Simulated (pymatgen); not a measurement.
# CaAl₂H₈ in two crystal structures

CaAl₂H₈ is shown here in two structures: monoclinic P2₁/c with a = 4.220 Å, b = 11.834 Å, c = 4.372 Å and β = 93.8°, and hexagonal P6̄2m with a = 10.375 Å and c = 3.600 Å; both cells were computed by DFT. Both are simulations from the crystal structure: Cu Kα radiation (1.5418 Å), from 1° to 40°, kinematic theory, B factors of 1.1 to 2.3 Å². Lines under 0.5 % of the strongest are left out.

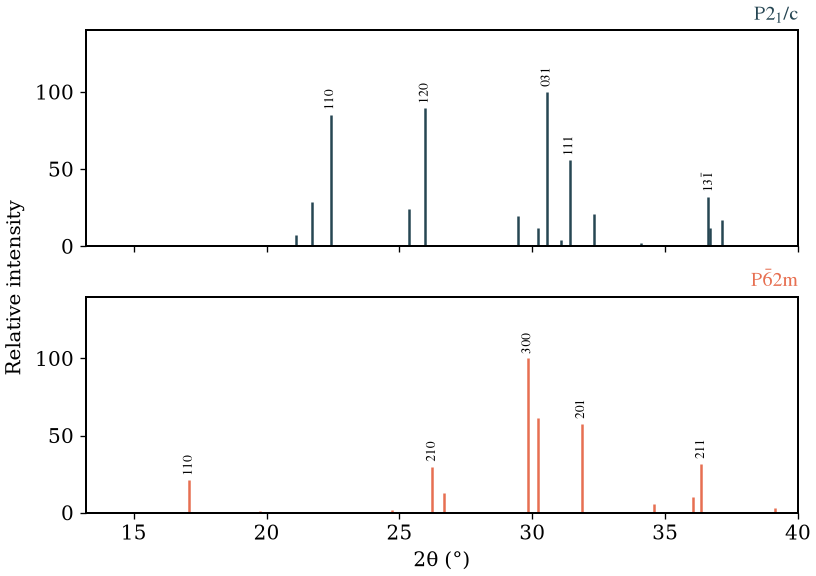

A line at 22.41° (85 %) points to P2₁/c: P6̄2m has none within 0.6° of it. The P2₁/c form takes 9.9 Å³ an atom, the P6̄2m form 10.2 Å³. The simulation doesn't tell which of the two is stable.

What the underlying runs cost (pymatgen, X-ray powder pattern, CaAl2H8): 2 runs, 1.6 to 2.4 s each, on 1 thread of Arm Neoverse V1, shared host.
